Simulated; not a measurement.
Single-point calculation, with input and output: Ti4HO2 (part 1 of 3)

Ti4HO2 (slab, 7 atoms in the cell), computed with DFT PBE, scalar-relativistic, plane waves, PAW, PAW set soft_1, spin-polarised.

The structure derives from an entry of the Crystallography Open Database. Figures and captions count atoms from 1; the log counts them from 0 in places.

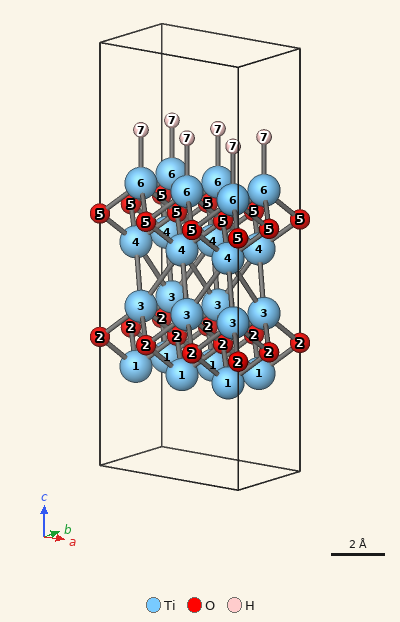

**Figure 1.** The structure as given in the input (ball-and-stick view of the 3 × 2 repeat of the cell, with the vacuum cut short, seen slightly off an axis; atoms are numbered from 1 in the order of the input). An atom can appear more than once, as a periodic image.

## Input file
```yaml
crystal:
  lattice:
    - [2.978856368, 0.0, 0.0]
    - [-1.489428184, 2.5797652889, 0.0]
    - [0.0, 0.0, 24.3294033481]
  atoms:
    - { symbol: Ti, position: [0.3333333333, 0.6666666667, 0.1644101149] }
    - { symbol: O, position: [0.0, 0.0, 0.2169928103] }
    - { symbol: Ti, position: [0.6666666667, 0.3333333333, 0.2695755056] }
    - { symbol: Ti, position: [0.3333333333, 0.6666666667, 0.3629772684] }
    - { symbol: O, position: [0.0, 0.0, 0.4136438293] }
    - { symbol: Ti, position: [0.6666666667, 0.3333333333, 0.4656671266] }
    - { symbol: H, position: [0.6666666667, 0.3333333333, 0.550749361], spin: 1.0 }
basis:
  ecutwfc: 420
kpoints:
  mp_grid: { grid: [9, 9, 1] }
hamiltonian:
  xc: pbe
  pseudopotentials: { kind: paw, paw: { folder: soft_1 } }
scf:
  occupations: { method: gaussian, width: 0.1 }
output:
  forces: true
  eigenvalues: true
  populations: true
  write_density: true
  write_potential: true
  elf: true
  volumetric_format: npy
magnetization:
  spin_polarized: true
efield:
  axis: 3
  dipole_correction: true
  ramp_width: 0.04
```

Hardware: 2 threads of Intel Xeon (Granite Rapids), 32 GiB of memory available, shared host.

Launched with:
```bash
dft run input.yaml --threads 2 --pin off --max-ram 6144MiB --backend cpu --events-out ev --progress --plain --runs-dir out
```

## The program's output
```
Engine: dft, x86_64-unknown-linux-gnu
Pseudopotentials: kind: paw
Pseudopotential: Ti, paw, valence charge 12, recommended cutoff 420 eV (normal), [file]
Pseudopotential: O, paw, valence charge 6, recommended cutoff 420 eV (normal), [file]
Pseudopotential: H, paw, valence charge 1, recommended cutoff 420 eV (normal), [file]
Functional definition: PBE
  parameter kappa = 0.804
  parameter beta = 0.06672455060314922
  exchange = pbe_x(kappa = kappa, mu = beta*pi^2/3)
  correlation = pbe_c(beta = beta)
Crystal: 7 atoms, lattice volume = 186.965 Å³
Basis set: ecut = 420 eV, 3597 PW (Γ), exchange–correlation on 40×40×360 points (8 copies of the dense FFT grid, shifted against one another)
Bands: 38, of which v1, the nominal top of the filled ones, is band 31 counted from 1 (30 counted from 0)
Symmetry: 6 space group operations
k-points: 12 of 81 (time reversal used)
Non-local potential: Ti, projectors of the file, l = 0: 3, l = 1: 2, l = 2: 3, l = 3: 1
Non-local potential: O, projectors of the file, l = 0: 2, l = 1: 2, l = 2: 1
Non-local potential: H, projectors of the file, l = 0: 2, l = 1: 1
PAW form: soft (Blöchl's): semilocal exchange-correlation on the pseudo side does not see the compensation charge
PAW one-centre angular grid: Ti, 590 points (default); XC on 64 Gauss nodes
PAW one-centre angular grid: O, 110 points (default); XC on 64 Gauss nodes
PAW one-centre angular grid: H, 110 points (default); XC on 64 Gauss nodes
Initial density: superposition of atomic densities (neutral atoms: chi_scale 0, normalization atom)
Starting moments: Σ|m| = 1 μB on 1 of 7 sites
Initial wavefunctions: pseudopotential atomic-orbital guess
Functional: x = pbe(κ = 0.804, μ = 0.2195149727645171), c = pbe(β = 0.06672455060314922)
```

Timing: the PBE single point behind this (7 atoms in its input) took 35 s (wall time) on 2 threads of Intel Xeon 6975P-C (Granite Rapids). The machine was shared, so the time is rough. The program was a development build.
